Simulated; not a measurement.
# Constant-energy maps of monolayer 1T-GeI₂

A single sheet of 1T-GeI₂, cut from the crystal (space group P3̄m1), with relaxed atoms (a = 4.232 Å in the plane). Each panel shows, at one energy, how strongly the states near the upper side of the sheet fill the zone, whose edge is drawn. Calculated with the r²SCAN functional (a plane-wave cutoff of 500 eV and 6 × 6 × 1 k-points). Energies count from the highest filled state on the mesh of k-points.

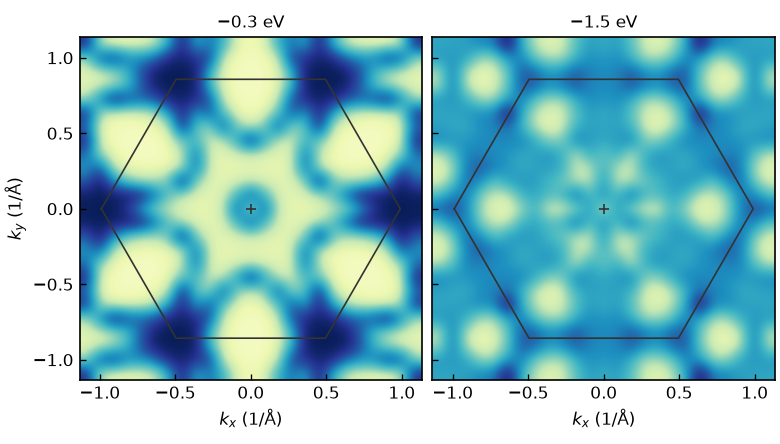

The weight is largest at a corner of the zone for −0.3 eV and 0.9 1/Å from Γ for −1.5 eV.

The maps come from a grid 0.09 1/Å apart, with levels 160 meV wide and colours smoothed between the points, so contours are blurred, and faint weight can be the tail of states at nearby energies. Dark means much weight, and each panel has its own colour scale. Whether GeI₂ takes this crystal structure at room conditions isn't tested here. The run has no spin–orbit coupling, which matters for I.

Run times and hardware (r2SCAN, GeI2, 3 atoms, k-mesh 6×6×1, cutoff 500 eV), all on 2 threads of AMD EPYC 9R45 (Zen 5), shared host:

| run | wall time |
| --- | --- |
| SCF, states at listed k-points, fields at the nuclei and DOS | 8.1 s |
| SCF and states at listed k-points | 19 s |
